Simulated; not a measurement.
# S_Zn (+1) in a 54-atom cell of ZnS (F-43m), part 2 of 2

How does the lattice of ZnS (F-43m) respond to S_Zn at charge +1, and which states lie at the filling edge? The model is a cell of 54 host atoms with 1 Zn taken out and 1 S put in.

Plane-wave PAW DFT, r2SCAN and PBEsol; relaxation and single points of a defect supercell at fixed charge in a uniform background.

So far: Set-up; Relaxation, r2SCAN.

## (2) Relaxation, r2SCAN (continued)

Level of this step: plane-wave PAW DFT, r2SCAN; relaxation of all atoms of a defect supercell at fixed charge in a uniform background; PAW set soft_1.

Relaxation path:

```
step  energy less that of the first step (eV)  largest force component (eV/Å)
   1                                   0.0000                          2.5766
   2                                  -0.9500                          1.0269
   3                                  -1.2754                          0.3457
   4                                  -1.3447                          0.3895
   5                                  -1.4581                          0.2120
   6                                  -1.4889                          0.1022
   7                                  -1.4987                          0.0876
   8                                  -1.4990                          0.0634
   9                                  -1.5015                          0.0342
  10                                  -1.5019                          0.0125
```

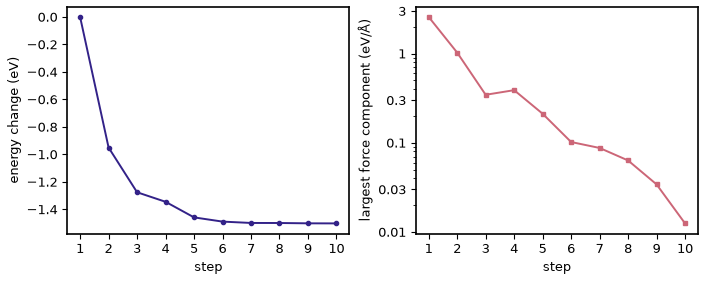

Energy and largest force along the relaxation.

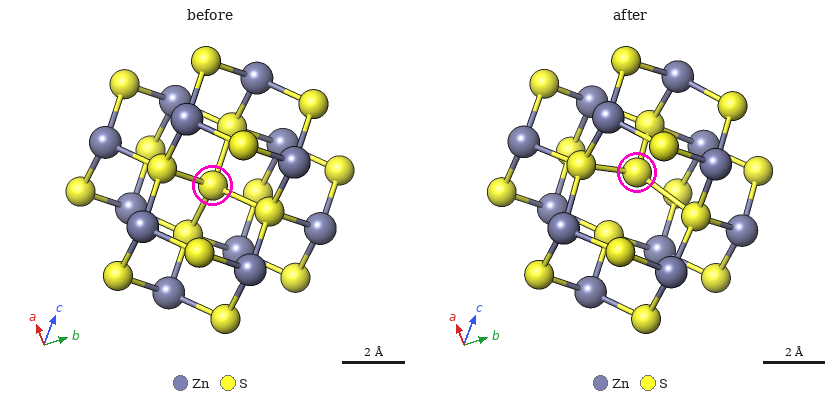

Before and after: the atoms that start within 5 Å of the centre. S47, which moves most, is ringed if it is among them.

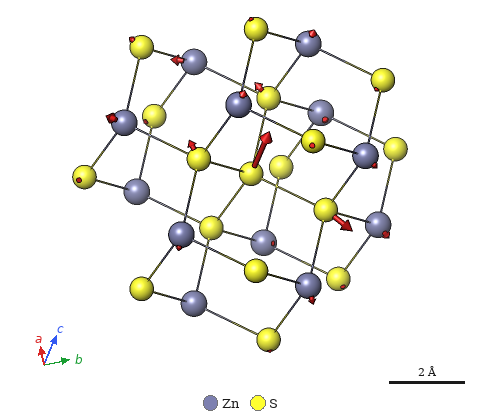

Displacements in the relaxation from the typed sites near the centre, exaggerated, the mean shift taken out; the longest in the cell stands for 0.55 Å.

The atoms that moved most (Å, from the sites as typed, ahead of the random displacement, the mean shift of all atoms taken out):

```
atom      dx      dy      dz  length
 S47   0.271   0.391   0.271   0.548
 S28   0.127  -0.218   0.128   0.283
 Zn5  -0.080   0.054  -0.128   0.160
Zn37  -0.127   0.055  -0.080   0.160
 S24  -0.043   0.127  -0.008   0.134
 S40  -0.007   0.126  -0.044   0.134
Zn43   0.050   0.074   0.052   0.103
Zn11   0.051   0.074   0.049   0.102
```

The largest force component ends at 0.0125 eV/Å, within the tolerance of 0.02 eV/Å. The energy fell by 1.50 eV, counted from the randomly displaced start.

Neighbours of S47 at the end:

```
atom  distance (Å)
 S40         2.210
 S24         2.210
 S28         2.594
 S22         2.894
Zn11         3.438
Zn43         3.438
Zn53         3.493
 Zn5         3.873
Zn37         3.873
Zn25         3.893
 Zn9         3.893
```

## (3) Single point

The relaxed structure is kept and the sampling changed to a 2×2×2 shifted mesh. This run also reports how far each state near the gap is spread, and the spin density at the nuclei.

The sampling is now a 2×2×2 shifted mesh.

Contents of qp1_M1.point/input.yaml:

```yaml
crystal:
  checkpoint: "../qp1_M1.relax.run"
  host: checkpoint
total_charge: 1
basis:
  ecutwfc: 500
  xc_grid: 2
hamiltonian:
  xc: r2scan
  pseudopotentials: { kind: paw, paw: { folder: soft_1 } }
kpoints:
  mp_grid: { grid: [2, 2, 2], shift: [0.5, 0.5, 0.5] }
magnetization:
  spin_polarized: true
  initial_magnetization: 1
  spin_locking: { lock_magnetization: hard }
scf:
  occupations: { method: fermi_dirac, width: 0.01 }
  max_iter: 100
output:
  forces: true
  eigenvalues: true
  charged_corrections:
    epsilon: 6.09
    static_epsilon: 9.21
    defect_position: [0.666667, 0.333333, 0.666667]
  eigenstates: { localisation: true }
  populations: true
  efg: {}
checkpoint:
  read: "../qp1_M1.relax.run"
  write: "../qp1_M1.point.run"
  compress: false
  write_wavefunctions: false
  write_every: 100000
```

Launch:

```bash
$ dft run input.yaml --threads 4 --pin off --max-ram 15073MiB --backend cpu --events-out ev --progress --plain --runs-dir out
```

Numbers of over 12 decimals in the logs are rounded to 6 here.

The log of the run:

```text
[...]
crystal.checkpoint: the structure is that of <dir>, a `relax` run, at its step 10: its result, under r2scan at a charge of 1 e; 54 atoms read, 0 with a starting moment; crystal.structure_sha256 for this input is
[...]
Crystal: 54 atoms, lattice volume = 1057.178 Å³
Basis set: ecut = 500 eV, 26813 PW (Γ), exchange–correlation on 180×180×180 points (8 copies of the dense FFT grid, shifted against one another)
Bands: 294, of which v1, the nominal top of the filled ones, is band 240 counted from 1 (239 counted from 0)
Symmetry: 1 space group operations
[...]
k-points: 4 of 8 (time reversal used)
[...]
Stability of the state it starts from, as read at its close in the collinear treatment: not read, because the mixer in use, unlike msr1, does not test its closes by its own steps (another_mixer); its run was given moments
Starting moments: Σ|m| = 1 μB on 54 of 54 sites; this step starts from the density that it was given
[...]
SCF iter  13: F=-111884.899295 eV  HF=-111884.899295 eV  |F-HF|=5.76e-9  |Δ(HF+E_count)|=   2.47e-8  Δρ=6.40e-7 (↑6.40e-7 ↓6.28e-7)  dr2=1.27e-8  dr2_τ=1.41e-10  dr2_m=3.11e-10  M=1.000 μB ∫|m|=1.136 μB  ethr=8.03e-12  ⟨swp⟩=3.0  Hψ=6216  notcnv=0
SCF 1 converged in 13 iterations: F = -111884.899295 eV  dr2 = 1.27e-8
[...]
this state was not tested for a lower state beside it, because the mixer in use, unlike msr1, does not test its closes by its own steps (another_mixer; see scf.mixing.algorithm and scf.lower_state_search)
SCF converged after 13 iterations
Magnetization: 1.0000 μB (240.0000 up, 239.0000 down)
Absolute magnetization: 1.1378 μB (∫|ρ↑−ρ↓|, with the PAW one-centre terms)
[...]
Per-site moments (μB) at R_I (Å): [(8.961223646972537e-5, 0.959496), (0.000520351, 0.962122), (2.9029877381286445e-5, 0.957084), [... 51 left out ...]
Free energy (F): -111884.899295 eV
[...]
Internal energy: -111884.899295 eV  (E = F + TS)
E sigma→0 (E₀):  -111884.899295 eV
Fermi energy:    5.975615 (↑ 6.399412, ↓ 5.975605) eV
[...]
--- Forces (eV/Å), atoms counted from 1 ---
  atom   1  Zn     0.03258788     0.03289512     0.03362436
  atom   2  S     -0.01316870    -0.02631830    -0.01510135
  [... 19 atoms left out ...]
  atom  22  S     -0.02922647    -0.03622633    -0.03486362
  [... 1 atom left out ...]
  atom  24  S      0.11075218    -0.02340665     0.00532612
  atom  25  Zn     0.00932823    -0.00086629     0.04554060
  [... 2 atoms left out ...]
  atom  28  S      0.03989650     0.06273301     0.02769406
  atom  29  Zn    -0.00843332     0.05268206     0.05048516
  [... 10 atoms left out ...]
  atom  40  S      0.00555563    -0.02341463     0.11275389
  atom  41  Zn     0.04745361    -0.00541891     0.05330625
  [... 3 atoms left out ...]
  atom  45  Zn     0.04714568     0.05228635    -0.00379713
  [... 1 atom left out ...]
  atom  47  S     -0.14861130    -0.09096970    -0.14968598
  [... 5 atoms left out ...]
  atom  53  Zn     0.02119411     0.00764049     0.02848687
  [... 1 atom left out ...]
  max |Σ_I F_I| component: 5.54e-4 eV/Å
--- PAW observables at the nuclei: V_zz in 10²¹ V/m², potentials from the cell's mean, atoms counted from 1 ---
  [... 42 lines on atoms farther from the defect left out ...]
  atom  22  S  V_zz =    +6.529415   η = 0.0121   by run symmetry: allowed
            electrostatic potential = -1632.518914 V   contact ρ = 19869.118258 e/Å³   contact ρ_s (e/Å³): all electrons +1.675073, valence +1.568988
  [... 2 lines on atoms farther from the defect left out ...]
  atom  24  S  V_zz =   +16.086331   η = 0.0608   by run symmetry: allowed
[...]
atom  25  Zn V_zz =    +5.542623   η = 0.3349   by run symmetry: allowed
[...]
atom  28  S  V_zz =    +2.715350   η = 0.3248   by run symmetry: allowed
[...]
atom  29  Zn V_zz =    -0.698911   η = 0.6910   by run symmetry: allowed
[...]
atom  40  S  V_zz =   +16.099135   η = 0.0608   by run symmetry: allowed
[...]
atom  41  Zn V_zz =    -0.411607   η = 0.5047   by run symmetry: allowed
[...]
atom  45  Zn V_zz =    -0.696879   η = 0.6617   by run symmetry: allowed
[...]
atom  47  S  V_zz =   -23.139101   η = 0.2638   by run symmetry: allowed
[...]
atom  53  Zn V_zz =    -1.081912   η = 0.6794   by run symmetry: allowed
[...]
--- Charged-cell corrections in eV (Makov–Payne, q = +1.000 e, ε = 6.090 of the electrons, 9.210 with the ions) ---
[...]
E_corr1          = +0.335193  (monopole, q²α_M/2εL)
  F Makov-Payne    = n/a  (the rows are of the electrons' constant alone; dft place-levels tells what screens the charge)
[...]
--- Band table (eV; the first three rows and the last of 8) ---
[...]
[... further k-points left out ...]
--- Löwdin populations: 54 sites ---
  site symbol       q [e]    m [muB]
     0     Zn     10.6699     0.0000
     1      S      7.1122     0.0007
  [... 19 atoms left out ...]
    21      S      6.8880     0.4386
  [... 1 atom left out ...]
    23      S      6.6321     0.0336
    24     Zn     10.6780     0.0006
  [... 2 atoms left out ...]
    27      S      6.9157     0.0175
    28     Zn     10.6684    -0.0006
  [... 10 atoms left out ...]
    39      S      6.6318     0.0335
    40     Zn     10.6671    -0.0010
  [... 3 atoms left out ...]
    44     Zn     10.6684    -0.0006
  [... 1 atom left out ...]
    46      S      5.7249     0.3789
  [... 5 atoms left out ...]
    52     Zn     10.6695     0.0004
  [... 1 atom left out ...]
  spilling = 0.010440 (of n_electrons = 479.000000)
```

It took 6.7 min on 4 threads of Arm Neoverse V2, shared host; peak memory 8 GiB.

Under r2SCAN at a 2×2×2 shifted mesh the largest force component on this structure is 0.15 eV/Å, so it isn't at rest in these settings.

From eigenstates.tsv, first k-point; energies on the run's zero. The participation number counts the atoms that a state is spread over, of 54; bands count from 0.

```
spin  band  energy (eV)  occupation  participation  largest share on  share
down   233        4.973        1.00           36.5               S28   0.06
down   234        5.076        1.00           39.8               S22   0.05
down   235        5.089        1.00           38.7               S22   0.04
down   236        5.279        1.00            9.7               S28   0.26
down   237        5.504        1.00           37.3               S14   0.04
down   238        5.509        1.00           36.0               S26   0.04
down   239        6.231        0.00            4.2               S22   0.37
down   240        7.395        0.00            5.6               S47   0.33
down   241        8.066        0.00            4.5               S47   0.39
down   242        8.815        0.00           51.8               Zn1   0.03
down   243        9.522        0.00           49.0              Zn43   0.03
  up   234        5.054        1.00           41.3               S42   0.04
  up   235        5.075        1.00           38.9               S30   0.04
  up   236        5.154        1.00           13.5               S28   0.21
  up   237        5.412        1.00            7.1               S22   0.27
  up   238        5.491        1.00           37.3                S8   0.04
  up   239        5.498        1.00           36.0               S26   0.04
  up   240        7.276        0.00            5.6               S47   0.33
  up   241        7.979        0.00            4.5               S47   0.39
  up   242        8.803        0.00           51.9               Zn7   0.03
  up   243        9.507        0.00           49.3              Zn43   0.03
  up   244        9.641        0.00           46.8               Zn9   0.04
```

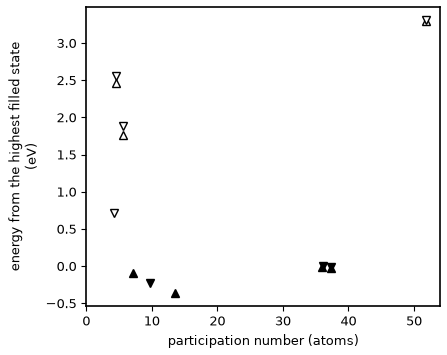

States next to the filling edge at the first k-point: energy against spread. Filled marks are occupied, open marks empty; triangles up and down are the spins.

Under r2SCAN at the first k-point of a 2×2×2 shifted mesh, the highest filled state is spin down, spread over 36 of 54 atoms, and the lowest empty one, 0.72 eV above it, is spin down, spread over 4 of 54 atoms.

Valence electrons by atom (Löwdin), nearest atoms first, with the excess over far atoms of the same element, which can also hold differences between inequivalent host sites (the log counts sites from 0):

| atom | distance from the centre (Å) | electrons | excess |
| --- | --- | --- | --- |
| S47 | 0.54 | 5.725 | -1.394 |
| S22 | 2.36 | 6.888 | -0.231 |
| S24 | 2.39 | 6.632 | -0.487 |
| S40 | 2.39 | 6.632 | -0.487 |
| S28 | 2.60 | 6.916 | -0.204 |
| Zn29 | 3.80 | 10.668 | -0.002 |
| Zn45 | 3.80 | 10.668 | -0.002 |
| Zn41 | 3.81 | 10.667 | -0.004 |

The largest moments in the atoms' spheres: S22 0.27, S47 0.24, S24 0.02, S40 0.02, S20 0.02, S4 0.02 μB.

Contact couplings A = (2/3) μ0 ge μB gN μN ρs / (2S h), for each element's most abundant magnetic isotope:

```
atom  isotope  distance from the centre (Å)  contact spin density (e/Å³)  A (MHz)
 S22      33S                          2.36                         1.68     85.3
 S47      33S                          0.54                        0.569     28.9
Zn41     67Zn                          3.81                       -0.244    -10.1
Zn45     67Zn                          3.80                       -0.224     -9.3
Zn29     67Zn                          3.80                       -0.224     -9.3
 S24      33S                          2.39                        0.130      6.6
 S40      33S                          2.39                        0.130      6.6
 S20      33S                          5.85                        0.103      5.3
  S4      33S                          5.85                        0.103      5.2
 S34      33S                          5.84                       0.0716      3.6
```

## (4) Single point, PBEsol

PBEsol on the same structure is run to see how far the result rests on the functional, though not on the errors that semilocal functionals share.

Contents of qp1_M1.pbesol/input.yaml:

```yaml
crystal:
  checkpoint: "../qp1_M1.relax.run"
  host: checkpoint
total_charge: 1
basis:
  ecutwfc: 420
  xc_grid: 2
hamiltonian:
  xc: pbesol
  pseudopotentials: { kind: paw, paw: { folder: soft_1 }, xc_functional: pbe }
kpoints:
  mp_grid: { grid: [2, 2, 2], shift: [0.5, 0.5, 0.5] }
magnetization:
  spin_polarized: true
  initial_magnetization: 1
  spin_locking: { lock_magnetization: hard }
scf:
  occupations: { method: fermi_dirac, width: 0.01 }
  max_iter: 100
output:
  forces: true
  eigenvalues: true
  charged_corrections:
    epsilon: 6.09
    static_epsilon: 9.21
    defect_position: [0.666667, 0.333333, 0.666667]
checkpoint:
  write: "../qp1_M1.pbesol.run"
  compress: false
  write_wavefunctions: false
  write_every: 100000
```

The log of the run:

```text
[...]
Crystal: 54 atoms, lattice volume = 1057.178 Å³
Basis set: ecut = 420 eV, 20539 PW (Γ), exchange–correlation on 160×160×160 points (8 copies of the dense FFT grid, shifted against one another)
Bands: 294, of which v1, the nominal top of the filled ones, is band 240 counted from 1 (239 counted from 0)
Symmetry: 1 space group operations
[...]
k-points: 4 of 8 (time reversal used)
[...]
Starting moments: Σ|m| = 1 μB on 2 of 54 sites
[...]
SCF iter   1: F=—  HF=-110134.673156 eV  |F-HF|=—  |Δ(HF+E_count)|=         —  Δρ=2.54e-2 (↑2.51e-2 ↓2.54e-2)  dr2=3.09e1  dr2_m=8.72e-2  M=1.000 μB ∫|m|=1.066 μB  β_m=0.30  ethr=3.10e-3  ⟨swp⟩=6.9  Hψ=11175  notcnv=0  defer=224
[...]
atom   2  S     -0.01512585    -0.00865496    -0.01702210
  [... 19 atoms left out ...]
  atom  22  S     -0.04698486    -0.05937857    -0.05263240
  [... 1 atom left out ...]
  atom  24  S      0.16301169     0.01244818     0.00145247
  atom  25  Zn     0.00172890     0.00962187     0.04571467
  [... 2 atoms left out ...]
  atom  28  S      0.00481002     0.17126465    -0.00717108
  atom  29  Zn    -0.04394188     0.07287638     0.06539604
  [... 10 atoms left out ...]
  atom  40  S      0.00147539     0.01264104     0.16489842
  atom  41  Zn     0.07024270    -0.03235848     0.07600946
  [... 3 atoms left out ...]
  atom  45  Zn     0.06212579     0.07250150    -0.03936714
  [... 1 atom left out ...]
  atom  47  S     -0.12048646    -0.21656014    -0.12146699
  [... 5 atoms left out ...]
  atom  53  Zn     0.02330255     0.02343884     0.03044280
  [... 1 atom left out ...]
  max |Σ_I F_I| component: 1.16e-5 eV/Å
[...]
E_corr1          = +0.335193  (monopole, q²α_M/2εL)
[...]
--- Band table (eV; the first three rows and the last of 8) ---
[...]
[... further k-points left out ...]
[key lines of the parts left out:]
SCF converged after 13 iterations
Magnetization: 1.0000 μB (240.0000 up, 239.0000 down)
Free energy (F): -110127.107309 eV
Fermi energy:    5.993419 (↑ 6.438236, ↓ 5.975060) eV
```

Run time: 3.3 min. Hardware: 4 threads; peak memory 5.9 GiB.

Under PBEsol at a 2×2×2 shifted mesh the largest force component on this structure is 0.22 eV/Å, so it isn't at rest in these settings. Filled and empty levels lie 0.35 eV apart.

The largest moments in the atoms' spheres: S22 0.24, S47 0.23, S24 0.02, S40 0.02, S28 0.02, S20 0.02 μB.

From the caveats of place-levels on the r2SCAN run of this state at a 2×2×2 shifted mesh, each cut to its opening words:

- charge +1 (1 μB): its alignment with the host at atomic sites is doubtful: the mean over the far sites moves by -0.0583 eV from their farther parts to their nearer, more than [...]
- charge +1 (1 μB): flagged: stability check not made

## (5) Summary of results

* charge: +1
* total moment: 1.00 μB, locked in the input
* energy gained in the first finished relaxation of this state as set up: 1.50 eV, from the randomly displaced start
* largest displacement from the ideal sites (r2SCAN): 0.55 Å
* neighbours of S47 (r2SCAN): S 2.21, S 2.21, S 2.59, S 2.89, Zn 3.44, Zn 3.44, Zn 3.49 Å
* correction by place-levels, image charge and alignment (r2SCAN): 0.17 eV
* move of S47 off its site: 0.55 Å
* highest filled state at the first k-point: spin down, spread over 36 of 54 atoms
* lowest empty state at the first k-point: 0.72 eV above it, spin down, spread over 4 of 54 atoms
* largest moment in an atom's sphere: 0.27 μB on S22
* largest contact hyperfine coupling: 85 MHz (33S, S22)
* largest moment in an atom's sphere: 0.24 μB on S22; 1 other comes within a tenth of that

In words: At charge +1 the cell relaxes by 1.50 eV from its start (a figure that depends in part on that start) in its first finished relaxation; after the last one (r2SCAN) atoms stand up to 0.55 Å from the ideal sites; at the first k-point the highest filled state is spread over 36 of 54 atoms and the lowest empty one lies 0.72 eV above it. place-levels (r2SCAN) holds charge +1 at 1 μB, and puts (+2/+1) at -0.20 eV and (+1/0) at 0.38 eV above the valence top, with a gap of 2.70 eV. The energy fell by 1.502 eV from the randomly displaced start; against the sites as typed, S47 ends farthest off, by 0.55 Å, once the mean shift is taken out. Under r2SCAN at a 2×2×2 shifted mesh the largest force component on this structure is 0.15 eV/Å, so it isn't at rest in these settings. Against a neutral run at the same places, place-levels reads the difference in charge as narrow (0.00 Å where it is widest against the cell, wide from 1.62 Å); the carrier so read can be that of either run. Keep in mind: r2SCAN makes the gap too small and tends to spread out bound carriers; force components of up to 0.15 eV/Å remain in a run at the final settings.

[Logs are printed without paths, hosts, clocks, repeated set-up lines and the standing remarks that a program may print on its own settings, such as how far it seeks lower states.]

[Hosts, paths, dates, database ids (printed as entryN), source tags and the programs' standing remarks are cut or masked in the printed files.]

[A defect's name tells the site on which it was built; relaxed atoms can leave that site.]

[For some hosts the program warned that the k-mesh of the response run may be too coarse for force constants and the static dielectric constant; such warnings are not shown here.]
